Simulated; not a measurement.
# BSiH (singlet): one geometry, many settings at a displaced geometry (v2)

Aim: run BSiH (singlet) at one geometry under a spread of methods and options, and see what each costs and gives.

Program: an electronic-structure code, Gaussian basis. Level of theory: the settings change from run to run. These are calculated values, not measurements.

19 further runs of the same task are left out: 10 that didn't finish, 9 set aside as unsound or not needed.

### Step 1. The geometry

The geometry is a PBE0/def2-TZVP stationary point (not a proven minimum) with its atoms shifted at random (size 0.100 Å).

3 atoms, charge 0, spin multiplicity 1.

Atoms are counted from 1 here; the program's logs count them from 0.

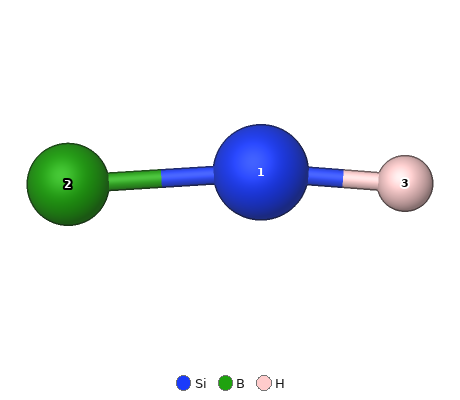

The geometry (silicon blue, boron green, hydrogen pink); atoms are numbered from 1 in the order of the file.

### Step 2. MRCISD+Q(8,5)/6-31G

in.yaml reads:

```yaml
crystal:
  periodic: [false, false, false]
  atoms:
    - {symbol: Si, position_ang: [0.084376, 0.005225, 0.169228]}
    - {symbol: B, position_ang: [-0.080498, 0.013599, -1.857734]}
    - {symbol: H, position_ang: [-0.003878, -0.018825, 1.688506]}
basis:
  gaussian: {orbitals: 6-31G}
correlation: {method: fic_mrcisd_q, electrons: valence, active_space: {window: {electrons: 8, orbitals: 5}}}
scf: {lower_state_search: full}
```

Started as:

```bash
$ dft run in.yaml --threads 1 --pin off --events-out ev --progress --plain --max-ram 2393MiB
```

What it wrote:

```text
Functional definition: HF
  name "HF"
  cite "Fock, Z. Phys. 61, 126 (1930) doi:10.1007/BF01340294"
  parent pbe
  exchange = exact_x
  correlation = 0
298 factors; integrals over basis functions are off by at most 1.9e-4 eV
mean field evaluation 1: about -8541.0588 eV, gradient 7.1e0 eV
mean field evaluation 2: about -8541.0601 eV, gradient 7.1e0 eV
mean field evaluation 4: about -8541.4785 eV, gradient 1.4e0 eV
mean field evaluation 8: about -8541.5176 eV, gradient 7.8e-2 eV
mean field evaluation 16: about -8541.5195 eV, gradient 1.6e-1 eV
mean field evaluation 32: about -8540.3438 eV, gradient 1.2e1 eV
mean field evaluation 64: about -8539.8833 eV, gradient 4.0e0 eV
mean field -8541.53687279 eV, -313.8956904133 hartree, gradient 1.9e-6 eV, S^2 0.000000; 7 other end points of the search recorded, 0 dependent functions left out; unrestricted orbitals would lower it
reference -8541.53687279 eV, -313.8956904133 hartree; 10, 10 occupied and 14, 14 virtual orbitals, 298 factors
state -8542.13189519 eV, -313.9175570831 hartree
contracted CI cycle   1: correlation 0.00000000 eV, 0.0000000000 hartree, residual 9.30e0 eV
contracted CI cycle   2: correlation -2.33056722 eV, -0.0856467657 hartree, residual 2.79e0 eV
contracted CI cycle   3: correlation -2.61076390 eV, -0.0959438035 hartree, residual 1.12e0 eV
contracted CI cycle   4: correlation -2.65893343 eV, -0.0977140011 hartree, residual 5.60e-1 eV
contracted CI cycle   5: correlation -2.67013198 eV, -0.0981255403 hartree, residual 3.05e-1 eV
contracted CI cycle   6: correlation -2.67385228 eV, -0.0982622588 hartree, residual 1.61e-1 eV
contracted CI cycle   7: correlation -2.67515128 eV, -0.0983099964 hartree, residual 1.05e-1 eV
contracted CI cycle   8: correlation -2.67564960 eV, -0.0983283091 hartree, residual 6.02e-2 eV
contracted CI cycle   9: correlation -2.67578618 eV, -0.0983333286 hartree, residual 2.88e-2 eV
contracted CI cycle  10: correlation -2.67582512 eV, -0.0983347594 hartree, residual 1.87e-2 eV
contracted CI cycle  11: correlation -2.67584642 eV, -0.0983355421 hartree, residual 1.56e-2 eV
contracted CI cycle  12: correlation -2.67585892 eV, -0.0983360017 hartree, residual 1.04e-2 eV
contracted CI cycle  13: correlation -2.67586313 eV, -0.0983361564 hartree, residual 4.78e-3 eV
contracted CI cycle  14: correlation -2.67586397 eV, -0.0983361873 hartree, residual 1.94e-3 eV
contracted CI cycle  15: correlation -2.67586411 eV, -0.0983361922 hartree, residual 8.19e-4 eV
contracted CI cycle  16: correlation -2.67586413 eV, -0.0983361931 hartree, residual 3.66e-4 eV
state -8542.13189519 eV, -313.9175570831 hartree; corrected -8545.13301130 eV, -314.0278460660 hartree
state -8541.92886408 eV, -313.9100958278 hartree
contracted CI cycle   1: correlation 0.00000000 eV, 0.0000000000 hartree, residual 9.57e0 eV
contracted CI cycle   2: correlation -2.59794140 eV, -0.0954725854 hartree, residual 2.55e0 eV
contracted CI cycle   3: correlation -2.85354399 eV, -0.1048658074 hartree, residual 1.10e0 eV
contracted CI cycle   4: correlation -2.89901397 eV, -0.1065367986 hartree, residual 4.02e-1 eV
contracted CI cycle   5: correlation -2.90509267 eV, -0.1067601865 hartree, residual 1.50e-1 eV
contracted CI cycle   6: correlation -2.90594759 eV, -0.1067916040 hartree, residual 5.73e-2 eV
contracted CI cycle   7: correlation -2.90606985 eV, -0.1067960972 hartree, residual 2.38e-2 eV
contracted CI cycle   8: correlation -2.90609211 eV, -0.1067969152 hartree, residual 9.20e-3 eV
contracted CI cycle   9: correlation -2.90609511 eV, -0.1067970254 hartree, residual 3.36e-3 eV
contracted CI cycle  10: correlation -2.90609543 eV, -0.1067970372 hartree, residual 1.16e-3 eV
contracted CI cycle  11: correlation -2.90609547 eV, -0.1067970387 hartree, residual 3.76e-4 eV
state -8541.92886408 eV, -313.9100958278 hartree; corrected -8545.23847112 eV, -314.0317216431 hartree
state -8541.92886408 eV, -313.9100958278 hartree; corrected -8545.23847112 eV, -314.0317216431 hartree
the orbitals are reached from a further start. From the first start the search ends at -8542.13183050 eV, -313.9175547058 hartree
WARN: the results are in doubt because another end's mean lies 0.203 eV lower, and its corrected mean 0.105 eV higher
Total energy: -8545.23847112 eV, -314.0317216431 hartree
In doubt: another end's mean lies 0.203 eV lower, and its corrected mean 0.105 eV higher
```

It took 0.75 s on 1 thread of Arm Neoverse V2, shared host.

From the report: 17 determinants; active occupations 2.00, 2.00, 2.00, 1.03, 0.97. The program marks this result as in doubt; its last lines say why.

### Step 3. CASCI(6,7)/6-31G

in.yaml, as its differences from that of step 2:

```diff
@@ -8,3 +8,3 @@
   gaussian: {orbitals: 6-31G}
-correlation: {method: fic_mrcisd_q, electrons: valence, active_space: {window: {electrons: 8, orbitals: 5}}}
-scf: {lower_state_search: full}
+correlation: {active_space: {window: {electrons: 6, orbitals: 7}, fixed_orbitals: true}}
+output: {forces: true}
```

Same command.

What it wrote:

```text
Functional definition: HF
  name "HF"
  cite "Fock, Z. Phys. 61, 126 (1930) doi:10.1007/BF01340294"
  parent pbe
  exchange = exact_x
  correlation = 0
298 factors; integrals over basis functions are off by at most 1.9e-4 eV
mean field evaluation 1: about -8541.0588 eV, gradient 7.1e0 eV
mean field evaluation 2: about -8541.0601 eV, gradient 7.1e0 eV
mean field evaluation 4: about -8541.4785 eV, gradient 1.4e0 eV
mean field evaluation 8: about -8541.5176 eV, gradient 7.8e-2 eV
mean field evaluation 16: about -8541.5195 eV, gradient 1.6e-1 eV
mean field evaluation 32: about -8541.5369 eV, gradient 7.5e-8 eV
mean field evaluation 64: about -8541.5358 eV, gradient 4.4e-1 eV
mean field -8541.53687279 eV, -313.8956904133 hartree, gradient 3.0e-9 eV, S^2 0.000000; 7 other end points of the search recorded, 0 dependent functions left out
reference -8541.53687279 eV, -313.8956904133 hartree; 10, 10 occupied and 14, 14 virtual orbitals, 298 factors
state -8542.97661441 eV, -313.9485999420 hartree
the calculation of the forces begins
Total energy: -8542.97661441 eV, -313.9485999420 hartree
Atom 0 at     0.084376     0.005225     0.169228 Å, force     0.642178     0.041586     1.122180 eV/Å
Atom 1 at    -0.080498     0.013599    -1.857734 Å, force    -0.327008    -0.015287    -1.108936 eV/Å
Atom 2 at    -0.003878    -0.018825     1.688506 Å, force    -0.315170    -0.026299    -0.013244 eV/Å
Dipole moment:    -0.016718    -0.004566     0.288749 e Å
```

It took 0.27 s on 1 thread of Arm Neoverse V2, shared host.

From the report: 600 determinants; active occupations 1.98, 1.88, 0.98, 0.97, 0.08, 0.06, 0.05.

### Step 4. CCSD on UHF/6-31G

in.yaml, as its differences from that of step 3:

```diff
@@ -8,3 +8,5 @@
   gaussian: {orbitals: 6-31G}
-correlation: {active_space: {window: {electrons: 6, orbitals: 7}, fixed_orbitals: true}}
-output: {forces: true}
+magnetization: {spin_polarized: true, initial_magnetization: 0}
+hamiltonian: {pseudopotentials: {relativity: none}}
+correlation: {method: ccsd, electrons: outside_noble_gas, diis_vectors: 2}
+scf: {omitted_lower_state_checks: [cluster_reference]}
```

The command is unchanged.

What it wrote:

```text
Functional definition: HF
  name "HF"
  cite "Fock, Z. Phys. 61, 126 (1930) doi:10.1007/BF01340294"
  parent pbe
  exchange = exact_x
  correlation = 0
these checks for a lower state are left out or cut short: cluster_reference
298 factors; integrals over basis functions are off by at most 1.9e-4 eV
mean field evaluation 1: about -8541.0284 eV, gradient 4.9e0 eV
mean field evaluation 2: about -8541.0565 eV, gradient 5.0e0 eV
mean field evaluation 4: about -8541.4774 eV, gradient 9.8e-1 eV
mean field evaluation 8: about -8541.5176 eV, gradient 5.7e-2 eV
mean field evaluation 16: about -8541.6605 eV, gradient 9.0e-1 eV
mean field evaluation 32: about -8542.4446 eV, gradient 3.3e-1 eV
mean field evaluation 64: about -8542.4949 eV, gradient 2.2e-9 eV
mean field evaluation 96: about -8542.4856 eV, gradient 1.4e-1 eV
mean field evaluation 128: about -8542.5393 eV, gradient 2.5e-1 eV
mean field evaluation 160: about -8542.5601 eV, gradient 2.7e-6 eV
mean field evaluation 192: about -8542.5498 eV, gradient 7.7e-5 eV
mean field evaluation 224: about -8542.3486 eV, gradient 3.0e-1 eV
mean field evaluation 256: about -8534.5625 eV, gradient 1.7e1 eV
mean field evaluation 288: about -8541.2466 eV, gradient 5.6e0 eV
mean field evaluation 320: about -8542.5498 eV, gradient 1.9e-6 eV
mean field evaluation 352: about -8541.6719 eV, gradient 8.6e-1 eV
mean field evaluation 384: about -8541.4359 eV, gradient 9.7e-1 eV
mean field -8542.56007139 eV, -313.9332922686 hartree, gradient 1.7e-9 eV, S^2 1.767707; 22 other end points of the search recorded, 0 dependent functions left out
6 core orbitals not correlated: weight in the atoms' cores, before any rotation towards them, 1.000 or more for the frozen orbitals, at most 0.000 for the correlated occupied ones
reference -8542.56007139 eV, -313.9332922686 hartree; 4, 4 occupied and 14, 14 virtual orbitals, 298 factors
second order -1.50724859 eV of doubles, -0.00000000 eV of singles
cycle   1  -1.88986675 eV  change   -3.8e-1 eV  update   8.3e-2
cycle   2  -2.21932935 eV  change   -3.3e-1 eV  update   5.7e-2
cycle   3  -2.37317716 eV  change   -1.5e-1 eV  update   3.9e-2
cycle   4  -2.46268719 eV  change   -9.0e-2 eV  update   2.7e-2
cycle   5  -2.51890419 eV  change   -5.6e-2 eV  update   2.0e-2
cycle   6  -2.55036093 eV  change   -3.1e-2 eV  update   1.6e-2
cycle   7  -2.56741865 eV  change   -1.7e-2 eV  update   1.5e-2
cycle   8  -2.57960594 eV  change   -1.2e-2 eV  update   1.4e-2
cycle   9  -2.59409284 eV  change   -1.4e-2 eV  update   1.4e-2
cycle  10  -2.61007836 eV  change   -1.6e-2 eV  update   1.3e-2
cycle  11  -2.63252280 eV  change   -2.2e-2 eV  update   1.3e-2
cycle  12  -2.67690352 eV  change   -4.4e-2 eV  update   1.3e-2
cycle  13  -2.71355337 eV  change   -3.7e-2 eV  update   1.1e-2
cycle  14  -2.73661101 eV  change   -2.3e-2 eV  update   9.9e-3
cycle  15  -2.78384954 eV  change   -4.7e-2 eV  update   8.1e-3
cycle  16  -2.78933545 eV  change   -5.5e-3 eV  update   6.6e-3
cycle  17  -2.78533961 eV  change    4.0e-3 eV  update   5.8e-3
cycle  18  -2.78078668 eV  change    4.6e-3 eV  update   4.5e-3
cycle  19  -2.77404659 eV  change    6.7e-3 eV  update   3.9e-3
cycle  20  -2.77073331 eV  change    3.3e-3 eV  update   3.1e-3
cycle  21  -2.76944171 eV  change    1.3e-3 eV  update   2.8e-3
cycle  22  -2.76842190 eV  change    1.0e-3 eV  update   2.6e-3
cycle  23  -2.76827576 eV  change    1.5e-4 eV  update   2.4e-3
cycle  24  -2.76896799 eV  change   -6.9e-4 eV  update   2.3e-3
cycle  25  -2.77087125 eV  change   -1.9e-3 eV  update   2.1e-3
cycle  26  -2.77331256 eV  change   -2.4e-3 eV  update   1.9e-3
cycle  27  -2.77571261 eV  change   -2.4e-3 eV  update   1.7e-3
cycle  28  -2.77907271 eV  change   -3.4e-3 eV  update   1.6e-3
cycle  29  -2.78281994 eV  change   -3.7e-3 eV  update   1.4e-3
cycle  30  -2.78566056 eV  change   -2.8e-3 eV  update   1.2e-3
cycle  31  -2.78816119 eV  change   -2.5e-3 eV  update   1.0e-3
cycle  32  -2.79040028 eV  change   -2.2e-3 eV  update   9.2e-4
cycle  33  -2.79184051 eV  change   -1.4e-3 eV  update   8.2e-4
cycle  34  -2.79289095 eV  change   -1.1e-3 eV  update   7.4e-4
cycle  35  -2.79379954 eV  change   -9.1e-4 eV  update   6.6e-4
cycle  36  -2.79431663 eV  change   -5.2e-4 eV  update   5.9e-4
cycle  37  -2.79444759 eV  change   -1.3e-4 eV  update   5.5e-4
cycle  38  -2.79439167 eV  change    5.6e-5 eV  update   5.2e-4
cycle  39  -2.79415853 eV  change    2.3e-4 eV  update   4.8e-4
cycle  40  -2.79389252 eV  change    2.7e-4 eV  update   4.4e-4
cycle  41  -2.79355019 eV  change    3.4e-4 eV  update   4.2e-4
cycle  42  -2.79297212 eV  change    5.8e-4 eV  update   3.9e-4
cycle  43  -2.79227404 eV  change    7.0e-4 eV  update   3.6e-4
cycle  44  -2.79162573 eV  change    6.5e-4 eV  update   3.2e-4
cycle  45  -2.79096013 eV  change    6.7e-4 eV  update   2.9e-4
cycle  46  -2.79037254 eV  change    5.9e-4 eV  update   2.5e-4
cycle  47  -2.78992485 eV  change    4.5e-4 eV  update   2.3e-4
cycle  48  -2.78952916 eV  change    4.0e-4 eV  update   2.0e-4
cycle  49  -2.78921627 eV  change    3.1e-4 eV  update   1.7e-4
cycle  50  -2.78905528 eV  change    1.6e-4 eV  update   1.5e-4
cycle  51  -2.78898367 eV  change    7.2e-5 eV  update   1.4e-4
cycle  52  -2.78894754 eV  change    3.6e-5 eV  update   1.3e-4
cycle  53  -2.78893596 eV  change    1.2e-5 eV  update   1.2e-4
cycle  54  -2.78895256 eV  change   -1.7e-5 eV  update   1.1e-4
cycle  55  -2.78899134 eV  change   -3.9e-5 eV  update   1.1e-4
cycle  56  -2.78909499 eV  change   -1.0e-4 eV  update   1.0e-4
cycle  57  -2.78921070 eV  change   -1.2e-4 eV  update   9.5e-5
cycle  58  -2.78931808 eV  change   -1.1e-4 eV  update   8.8e-5
cycle  59  -2.78946309 eV  change   -1.5e-4 eV  update   8.2e-5
cycle  60  -2.78962682 eV  change   -1.6e-4 eV  update   7.3e-5
cycle  61  -2.78976526 eV  change   -1.4e-4 eV  update   6.5e-5
cycle  62  -2.78989079 eV  change   -1.3e-4 eV  update   5.8e-5
cycle  63  -2.78999721 eV  change   -1.1e-4 eV  update   5.1e-5
cycle  64  -2.79006982 eV  change   -7.3e-5 eV  update   4.5e-5
cycle  65  -2.79011958 eV  change   -5.0e-5 eV  update   4.1e-5
cycle  66  -2.79015005 eV  change   -3.0e-5 eV  update   3.7e-5
cycle  67  -2.79017959 eV  change   -3.0e-5 eV  update   3.4e-5
cycle  68  -2.79019401 eV  change   -1.4e-5 eV  update   3.1e-5
cycle  69  -2.79019112 eV  change    2.9e-6 eV  update   3.0e-5
cycle  70  -2.79016290 eV  change    2.8e-5 eV  update   2.9e-5
cycle  71  -2.79011954 eV  change    4.3e-5 eV  update   2.3e-5
cycle  72  -2.79010230 eV  change    1.7e-5 eV  update   1.9e-5
cycle  73  -2.79008688 eV  change    1.5e-5 eV  update   1.8e-5
cycle  74  -2.79000027 eV  change    8.7e-5 eV  update   1.7e-5
cycle  75  -2.78996483 eV  change    3.5e-5 eV  update   1.0e-5
cycle  76  -2.78994990 eV  change    1.5e-5 eV  update   8.8e-6
cycle  77  -2.78993103 eV  change    1.9e-5 eV  update   8.1e-6
cycle  78  -2.78992426 eV  change    6.8e-6 eV  update   7.3e-6
cycle  79  -2.78991380 eV  change    1.0e-5 eV  update   6.8e-6
cycle  80  -2.78990515 eV  change    8.6e-6 eV  update   5.6e-6
cycle  81  -2.78990601 eV  change   -8.6e-7 eV  update   5.2e-6
cycle  82  -2.78991588 eV  change   -9.9e-6 eV  update   4.9e-6
cycle  83  -2.78992420 eV  change   -8.3e-6 eV  update   3.3e-6
cycle  84  -2.78992750 eV  change   -3.3e-6 eV  update   2.5e-6
cycle  85  -2.78993087 eV  change   -3.4e-6 eV  update   2.2e-6
cycle  86  -2.78993799 eV  change   -7.1e-6 eV  update   1.9e-6
cycle  87  -2.78994281 eV  change   -4.8e-6 eV  update   1.5e-6
cycle  88  -2.78994765 eV  change   -4.8e-6 eV  update   1.0e-6
WARN: the results are in doubt because among natural orbitals full CI differs from the method by +0.325 eV
Total energy: -8545.35001905 eV, -314.0358209538 hartree
In doubt: among natural orbitals full CI differs from the method by +0.325 eV
Checks for a lower state left out: cluster_reference
```

It took 1.3 s on 1 thread of Arm Neoverse V2, shared host.

From the report: ⟨S²⟩ of the determinant 1.768 (pure singlet: 0.00); correlation -2.7899 eV; T1 0.247; largest double amplitude 0.38. The determinant is far from a pure spin state, so its energy mixes those of several spin states (harmless only where they are near-degenerate, as at dissociation). Mind the lines of doubt at the end of the log.

### Step 5. BCCD(T)/cc-pVDZ

in.yaml reads:

```yaml
crystal:
  periodic: [false, false, false]
  atoms:
    - {symbol: Si, position_ang: [0.084376, 0.005225, 0.169228]}
    - {symbol: B, position_ang: [-0.080498, 0.013599, -1.857734]}
    - {symbol: H, position_ang: [-0.003878, -0.018825, 1.688506]}
basis:
  gaussian: {orbitals: cc-pVDZ}
magnetization: {spin_polarized: true, initial_magnetization: 0}
hamiltonian: {xc: {name: PBE}}
correlation: {method: bccd_t, electrons: valence}
scf: {omitted_lower_state_checks: [cluster_reference]}
```

Same command.

What it wrote:

```text
Functional definition: PBE
  name "PBE"
  cite "Perdew, Burke & Ernzerhof, Phys. Rev. Lett. 77, 3865 (1996) doi:10.1103/PhysRevLett.77.3865"
  parent pbe
  parameter kappa = 0.804
  parameter beta = 0.06672455060314922
  exchange = pbe_x(kappa = kappa, mu = beta*pi^2/3)
  correlation = pbe_c(beta = beta)
these checks for a lower state are left out or cut short: cluster_reference
360 factors; integrals over basis functions are off by at most 1.3e-3 eV
mean field evaluation 1: about -8556.1083 eV, gradient 1.4e1 eV
mean field evaluation 2: about -8556.1054 eV, gradient 1.4e1 eV
mean field evaluation 4: about -8557.7889 eV, gradient 3.4e0 eV
mean field evaluation 8: about -8557.8868 eV, gradient 1.5e0 eV
mean field evaluation 16: about -8557.9097 eV, gradient 8.5e-5 eV
mean field evaluation 32: about -8558.6214 eV, gradient 1.9e-1 eV
mean field evaluation 64: about -8558.2400 eV, gradient 7.8e-1 eV
mean field evaluation 96: about -8558.6220 eV, gradient 4.1e-2 eV
mean field evaluation 128: about -8558.6221 eV, gradient 4.7e-3 eV
mean field evaluation 160: about -8558.6219 eV, gradient 1.9e-2 eV
mean field evaluation 192: about -8558.6219 eV, gradient 2.4e-6 eV
mean field evaluation 224: about -8558.6180 eV, gradient 5.2e-1 eV
mean field evaluation 256: about -8558.6030 eV, gradient 3.9e-1 eV
mean field evaluation 288: about -8558.6221 eV, gradient 6.3e-5 eV
mean field evaluation 320: about -8557.7344 eV, gradient 9.2e-1 eV
mean field -8558.62212870 eV, -314.5235619872 hartree, gradient 2.7e-6 eV, S^2 1.014942; 21 other end points of the search recorded, 0 dependent functions left out
6 core orbitals not correlated: weight in the atoms' cores, before any rotation towards them, 1.000 or more for the frozen orbitals, at most 0.000 for the correlated occupied ones
reference -8543.24868202 eV, -313.9585982423 hartree; 4, 4 occupied and 27, 27 virtual orbitals, 360 factors
second order -4.22569978 eV of doubles, -0.31325840 eV of singles
cycle   1  -4.87749608 eV  change   -3.4e-1 eV  update   9.3e-2
cycle   2  -5.10584772 eV  change   -2.3e-1 eV  update   4.0e-2
cycle   3  -5.21814431 eV  change   -1.1e-1 eV  update   2.2e-2
cycle   4  -5.23252539 eV  change   -1.4e-2 eV  update   1.3e-2
cycle   5  -5.24274538 eV  change   -1.0e-2 eV  update   1.0e-2
cycle   6  -5.25238955 eV  change   -9.6e-3 eV  update   7.4e-3
cycle   7  -5.25715013 eV  change   -4.8e-3 eV  update   3.9e-3
cycle   8  -5.25913835 eV  change   -2.0e-3 eV  update   2.1e-3
cycle   9  -5.25978443 eV  change   -6.5e-4 eV  update   1.3e-3
cycle  10  -5.25989064 eV  change   -1.1e-4 eV  update   9.2e-4
cycle  11  -5.26020088 eV  change   -3.1e-4 eV  update   6.6e-4
cycle  12  -5.26035169 eV  change   -1.5e-4 eV  update   5.2e-4
cycle  13  -5.26069893 eV  change   -3.5e-4 eV  update   3.6e-4
cycle  14  -5.26050962 eV  change    1.9e-4 eV  update   2.1e-4
cycle  15  -5.26047811 eV  change    3.2e-5 eV  update   1.3e-4
cycle  16  -5.26039588 eV  change    8.2e-5 eV  update   7.8e-5
cycle  17  -5.26040370 eV  change   -7.8e-6 eV  update   5.1e-5
cycle  18  -5.26039421 eV  change    9.5e-6 eV  update   3.2e-5
cycle  19  -5.26038448 eV  change    9.7e-6 eV  update   1.9e-5
cycle  20  -5.26037571 eV  change    8.8e-6 eV  update   1.2e-5
cycle  21  -5.26037235 eV  change    3.4e-6 eV  update   7.2e-6
cycle  22  -5.26036917 eV  change    3.2e-6 eV  update   4.4e-6
cycle  23  -5.26036498 eV  change    4.2e-6 eV  update   3.0e-6
perturbative correction -0.31120643 eV, -0.0114366254 hartree
WARN: the results are in doubt because among natural orbitals full CI differs from the method by +0.667 eV
Total energy: -8548.82025343 eV, -314.1633497152 hartree
In doubt: among natural orbitals full CI differs from the method by +0.667 eV
Checks for a lower state left out: cluster_reference
```

Wall time 22 s (1 thread of Arm Neoverse V2, shared host).

From the report: ⟨S²⟩ of the determinant 1.015 (pure singlet: 0.00); correlation -5.5716 eV; largest double amplitude 0.16. The determinant is far from a pure spin state, so its energy mixes those of several spin states (harmless only where they are near-degenerate, as at dissociation). Mind the lines of doubt at the end of the log.

[end of part 1 of 2]
